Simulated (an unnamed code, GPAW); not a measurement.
# Energy-loss spectra of PbO2 (model structure) at finite momentum

What would EELS show for PbO2 (model structure) at finite q? The cell was made here by substitution or stacking, whether or not such a phase is known. The cell is first relaxed with the unnamed code.

Calculated with GPAW 26.7.0; DFT, PBE, plane-wave PAW (GPAW data sets), scalar-relativistic, RPA, finite momentum transfer.

**1. The starting structure**

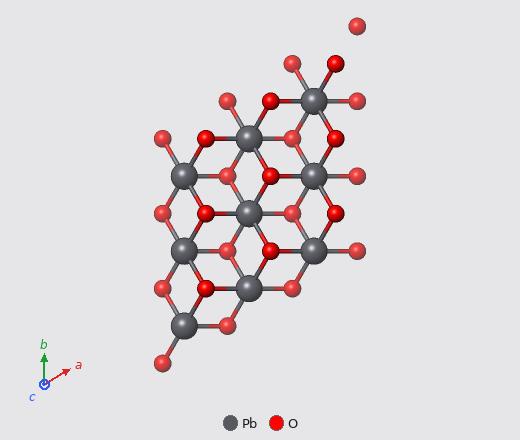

Start, viewed from above; lead dark grey, oxygen red. 3×3×1 cells are drawn. Bonds to atoms that aren't drawn are left out. Some periodic images of atoms are drawn too.

The cell holds 3 atoms: 1 Pb and 2 O. Cell: a = 3.309 Å, b = 3.309 Å, c = 27.956 Å, α = 90.0°, β = 90.0°, γ = 60.0°. All Sn replaced by Pb in a single layer of SnO2. Vacuum lies along c. The height across the vacuum is the one that the program set for its solve, not the one typed.

**2. Relaxation**

The structure was built or cut out here, so it is relaxed before any spectrum is computed.

This step: DFT, PBE, plane-wave PAW, default files, scalar-relativistic, relaxation (unnamed code).

input.yaml

```yaml
crystal:
  lattice:
    - [3.3093720308, -2.9e-09, 0.0]
    - [1.6546860179, 2.8660002478, 0.0]
    - [0.0, 0.0, 18.03074667]
  atoms:
    - { symbol: Pb, position: [0.3333333333, 0.3333333333, 0.5] }
    - { symbol: O, position: [0.0, 0.0, 0.44237743] }
    - { symbol: O, position: [0.6666666667, 0.6666666667, 0.55762257] }
  periodic: [true, true, false]
kpoints:
  mp_grid: { grid: [8, 8, 1] }
scf:
  occupations: { method: fermi_dirac, width: 0.05 }
hamiltonian:
  xc: pbe
output:
  forces: true
  stress: true
relax:
  f_tol: 0.02
  max_steps: 50
  cell: {}
```

The run is started by

```sh
$ dft run input.yaml --threads 1 --pin off --max-ram 4096MiB --backend cpu --events-out ev --progress --plain --runs-dir out
```

Numbers of over 12 decimals in the logs are rounded to 6 here.

Output:

```text
[...]
F+E_penalty+E_count = -13038.43642456 eV   max|allowed force component| = 3.981e-4 eV/Å   (the final SCF, on the basis selected at the relaxed cell)
  cell:  # Å, volume = 282.0621 Å³
    - [3.413267, -2.9842106686830684e-9, 0]
    - [1.706633, 2.955976, 0]
    - [0, 0, 27.955912]
  atoms:
    - { symbol: Pb, position: [0.333333, 0.333333, 0.322485] }
    - { symbol: O, position: [4.444805133485256e-19, 0, 0.284500] }
    - { symbol: O, position: [0.666667, 0.666667, 0.360471] }
[key lines of the parts left out:]
SCF converged after 5 iterations
Free energy (F): -13038.436425 eV
Fermi energy:    -7.365865 eV
P = ½ c Tr σ = 0.0266 N/m
```

It took 21 s on 1 thread of Arm Neoverse V1, shared host; peak memory 0.44 GiB.

With the open boundary the program solves in a cell lengthened to 28.0 Å along the normal; volumes below are of that cell.

Step by step:

| step | energy less that of the first step (eV) | largest force component (eV/Å) | volume (Å³) |
| --- | --- | --- | --- |
| 1 | 0.0000 | 0.8318 | 265.15 |
| 2 | -0.1234 | 0.0346 | 279.37 |
| 3 | -0.1233 | 0.0228 | 281.21 |
| 4 | -0.1234 | 0.0028 | 281.12 |
| 5* | -0.1357 | 0.0017 | 281.12 |
| 6 | -0.1355 | 0.0004 | 282.06 |
| 7* | -0.1359 | 0.0004 | 282.06 |

Relaxation steps marked * repeat the geometry before them on a plane-wave basis chosen anew for their cell, so energy and pressure can jump there.

The run keeps the 12 symmetry operations that it works with, so distortions that break them were not tested.

| cell as run | before | after | change |
| --- | --- | --- | --- |
| a (Å) | 3.309 | 3.413 | +3.1 % |
| b (Å) | 3.309 | 3.413 | +3.1 % |

The atoms that moved most (Å, along periodic axes as changes of fractional coordinates times the final cell, across vacuum about the mean position):

```
atom     dx     dy      dz  length
  O3  0.000  0.000   0.023   0.023
  O2  0.000  0.000  -0.023   0.023
```

The relaxed structure:

```xyz
3
Lattice="3.4133 0.0000 0.0000 1.7066 2.9560 0.0000 0.0000 0.0000 27.9559" Properties=species:S:1:pos:R:3
Pb    1.7066    0.9853    9.0154
O     0.0000    0.0000    7.9534
O     3.4133    1.9707   10.0773
```

The relaxation ends with a largest force component of 4.0e-4 eV/Å.

**3. Ground state**

First the ground state: is it a metal or has it a gap?

This step: DFT, PBE, plane-wave PAW (GPAW data sets), scalar-relativistic, ground state (GPAW 26.7.0).

The cell differs from the one that the last finished run ended in (c 27.956 → 18.031 Å).

gs.py

```python
from ase import Atoms
from ase.dft.bandgap import bandgap
from gpaw import GPAW, PW, FermiDirac

atoms = Atoms(['Pb', 'O', 'O'],
              cell=[[3.413266840195, -0.000000003001, 0.000000000000],
                    [1.706633422697, 2.955975792004, 0.000000000000],
                    [0.000000000000, 0.000000000000, 18.030746670000]],
              scaled_positions=[[0.333333333333, 0.333333333333, 0.500000000000],
                                [0.000000000000, 1.000000000000, 0.441104703700],
                                [0.666666666667, 0.666666666667, 0.558895296300]],
              pbc=[True, True, False])
atoms.calc = GPAW(mode=PW(450), xc='PBE', kpts={'size': (8, 8, 1), 'gamma': True},
                  occupations=FermiDirac(0.05), maxiter=150, txt='gs.txt')
print('energy (eV)', atoms.get_potential_energy())
print('Fermi level (eV)', atoms.calc.get_fermi_level())
print('valence electrons', atoms.calc.get_number_of_electrons())
print('gap (eV)', bandgap(atoms.calc, output=None)[0])
print('direct gap (eV)', bandgap(atoms.calc, direct=True, output=None)[0])
atoms.calc.write('gs.gpw')
```

The run is started by

```sh
$ OMP_NUM_THREADS=1 python gs.py
```

Output:

```text
__  _  _
 | _ |_)|_||  |
 |__||  | ||/\| - 26.7.0

Versions:
  Python: 3.12.14
  ASE:    3.29.0
  Numpy:  2.5.5
  Scipy:  1.18.1
  Libxc:  7.0.0

Input parameters:
  mode=PW(ecut=450.000000),
  kpts=MonkhorstPack(size=(8, 8, 1), gamma=True),
  maxiter=150,
  occupations=Occupations(name='fermi-dirac', width=0.05, fixmagmom=False),
  xc=XC(name='PBE')

Diagonalizing LCAO Hamiltonian
Converting LCAO to pw mode

[...]
|         15 |         2.832 |     0.000 |
|         16 |         4.581 |     0.000 |

Gap: 1.281 eV
Transition (v -> c):
  (s=0, k=7, n=12, [0.50, 0.25, 0.00]) -> (s=0, k=0, n=13, [0.00, 0.00, 0.00])
Direct/indirect transitions are different
Direct gap: 1.617 eV
Transition at: (s=0, k=0, n=12, [0.00, 0.00, 0.00])
vacuum-level: 3.000  # V

--- standard output ---
energy (eV) -14.621259
Fermi level (eV) -4.366525
valence electrons 26.0
gap (eV) 1.280649
direct gap (eV) 1.617351
[key lines of the parts left out:]
Converged in 10 steps
Free energy:     -14.621259
dipole moment: (-17.738221, -10.241167, 0.000018)  # |e|*Ang
```

Read-outs, printed or worked out from the files:

| Property | Result |
| --- | --- |
| energy | -14.62 eV |
| Fermi energy | -4.367 eV |
| gap on the k-mesh | 1.281 eV |
| direct gap on the mesh | 1.617 eV |
| electrons | 26 |

There is a gap, 1.28 eV on this mesh (points off the mesh can give less).

**4. Bands for the response**

At the fixed density, many empty bands are solved on the mesh of the response, since the spectrum sums over them.

This step: DFT, PBE, plane-wave PAW (GPAW data sets), scalar-relativistic, bands at fixed density (GPAW 26.7.0).

nscf.py

```python
from ase.dft.bandgap import bandgap
from gpaw import GPAW, FermiDirac

calc = GPAW('gs.gpw').fixed_density(kpts={'size': (24, 24, 1), 'gamma': True}, nbands=53, convergence={'bands': 47},
                                    occupations=FermiDirac(0.001), txt='nscf.txt')
print('gap (eV)', bandgap(calc, output=None)[0])
print('direct gap (eV)', bandgap(calc, direct=True, output=None)[0])
print('top band over the Fermi level (eV)', min(calc.get_eigenvalues(kpt=k)[46] for k in range(len(calc.get_ibz_k_points()))) - calc.get_fermi_level())
calc.write('full.gpw', mode='all')
```

The run is started by

```sh
$ OMP_NUM_THREADS=1 python nscf.py
```

Output:

```text
Diagonalizing LCAO Hamiltonian
Converting LCAO to pw mode
convergence criteria:
- Maximum integral of absolute [eigenst]ate change: 4e-08 eV^2 / valence electron
maximum number of iterations: 150

SCF iterations
|iter     |      energy | eigst |  dens |
|iter:   1||             | +3.49 |       |
|iter:   2||             | +2.12 |       |
|iter:   3||             | +1.25 |       |
[...]
|iter:  15||             | -6.92 |       |
|iter:  16||             | -7.39 |       |
|iter:  17||             | -7.77c|       |
SCF steps: 17
  __  _  _
 | _ |_)|_||  |
 |__||  | ||/\| - 26.7.0

Versions:
  Python: 3.12.14
  ASE:    3.29.0
  Numpy:  2.5.5
  Scipy:  1.18.1
  Libxc:  7.0.0

Input parameters:
  mode=PW(ecut=450.000000),
  convergence={'bands': 47},
  gpts=array([18, 18, 90]),
  kpts=MonkhorstPack(size=(24, 24, 1), gamma=True),
  maxiter=150,
  nbands=53,
  occupations=Occupations(name='fermi-dirac', width=0.001, fixmagmom=False),
  parallel={},
  xc=XC(name='PBE')

--- standard output ---
gap (eV) 1.275421
direct gap (eV) 1.617351
top band over the Fermi level (eV) 21.857958
```

Numbers from this step:

```
gap on the k-mesh : 1.275 eV
```

**5. Loss at finite momentum**

At finite momentum transfer the loss function −Im 1/ε shows plasmons and single-particle transitions.

This step: DFT, PBE, plane-wave PAW (GPAW data sets), scalar-relativistic, RPA, finite momentum transfer (GPAW 26.7.0).

eels.py

```python
import numpy as np
from gpaw.response.df import DielectricFunction

df = DielectricFunction('full.gpw', frequencies={'type': 'nonlinear', 'domega0': 0.03, 'omega2': 8},
                        ecut=50,
                        eta=0.2,
                        nbands=47,
                        truncation='2D',
                        txt='df.txt')
for i, q_c in enumerate([[0.0416666667, 0.0000000000, 0.0000000000], [0.0833333333, 0.0000000000, 0.0000000000], [0.2083333333, 0.0000000000, 0.0000000000], [0.3333333333, 0.0000000000, 0.0000000000], [0.5000000000, 0.0000000000, 0.0000000000]]):
    df.get_eels_spectrum(xc='RPA', q_c=np.array(q_c), filename=f'eels_{i}.csv')
```

The run is started by

```sh
$ OMP_NUM_THREADS=1 python eels.py
```

Output:

```text
Using integrator: PointIntegrator
NonLinearFrequencyDescriptor(from 0.000 to 43.235 eV, 446 points)
Nonperiodic BCs:  [False False  True]
Using integrator: PointIntegrator
NonLinearFrequencyDescriptor(from 0.000 to 43.235 eV, 446 points)
Nonperiodic BCs:  [False False  True]

Calculating chi0 body with:
    Ground state adapter containing:
    Number of spins: 1
    Number of kpoints: 576
    Number of irreducible kpoints: 61
    Number of completely occupied states: 13
    Number of partially occupied states: 13

    Linear response parametrization:
    q_c: [0.0416666667, 0.0, 0.0]
    Number of frequency points: 446
    Planewave cutoff: 50.0
    Number of bands: 47
    Number of planewaves: 129
    Broadening (eta): 0.2

Integrating chi0 body.

Symmetries of q_c:
    Direct symmetries (Uq -> q): 2
    Indirect symmetries (TUq -> q): 0
In total 2 allowed symmetries.

300 groups of equivalent kpoints. 47.916667% reduction.

Integral kind: spectral function
```

Read-outs, printed or worked out from the files:

- centre of weight of the strongest loss peak in the window: 7.570 eV

The loss function −Im 1/ε(q,E) has structure finer than the step of the table below, so its rows give means over 2.5 eV, whole bins alone (the curve runs from 0 to 21.8 eV). Peaks (eV: height): q = 0.09 Å⁻¹ 7.50: 1.79, 11.63: 0.749; q = 0.18 Å⁻¹ 7.85: 0.931, 11.94: 0.611; q = 0.44 Å⁻¹ 9.15: 0.346, 15.54: 0.407; q = 0.71 Å⁻¹ 15.83: 0.303; q = 1.06 Å⁻¹ 7.21: 0.0756, 11.25: 0.160, 15.83: 0.222.

The momentum lies along (0.87, -0.50, 0.00); shown as far as the bands summed reach, 22 eV; for a sheet the height is as the program scales it. Loss function −Im 1/ε(q,E) against energy loss; means over each step:

```csv
energy loss (eV),q = 0.09 Å⁻¹,q = 0.18 Å⁻¹,q = 0.44 Å⁻¹,q = 0.71 Å⁻¹,q = 1.06 Å⁻¹
2.5,0.175,0.0833,0.0285,0.0162,0.00856
5.0,0.334,0.163,0.0605,0.0384,0.0287
7.5,1.01,0.583,0.182,0.0980,0.0503
10.0,0.474,0.424,0.263,0.159,0.0799
12.5,0.569,0.521,0.309,0.203,0.136
15.0,0.421,0.460,0.367,0.283,0.207
17.5,0.250,0.276,0.260,0.205,0.149
20.0,0.215,0.241,0.244,0.197,0.145
```

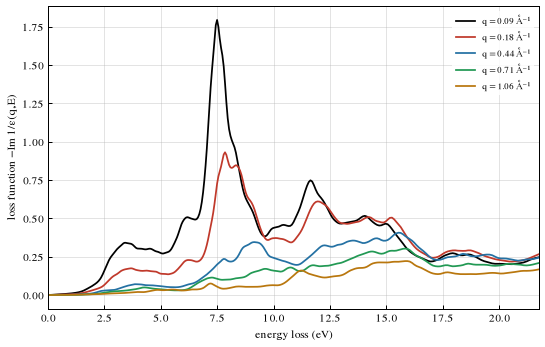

Loss function −Im 1/ε(q,E) against energy loss.

**6. Results**

| Property | Result |
| --- | --- |
| centre of weight of the strongest loss peak in the window (loss at finite momentum, q = 0.09 per Å) | 7.57 eV |

At q = 0.09 Å⁻¹ the loss function has distinct maxima near 7.5 eV and 11.6 eV. Heights and fine structure depend on the k-mesh and the broadening typed. Spin-orbit coupling is left out although heavy atoms are present. The window ends at 22 eV, and stronger loss can lie above it. Excitons are missing, and the PBE gap sets the onset of loss too low as a rule.

[Machine, clock and banner lines and Python warnings are left out of the logs.]

[Logs are printed without paths, hosts, clocks, repeated set-up lines and the standing remarks that a program may print on its own settings, such as how far it seeks lower states.]

[Hosts, paths, dates, database ids (printed as entryN), source tags and the programs' standing remarks are cut or masked in the printed files.]
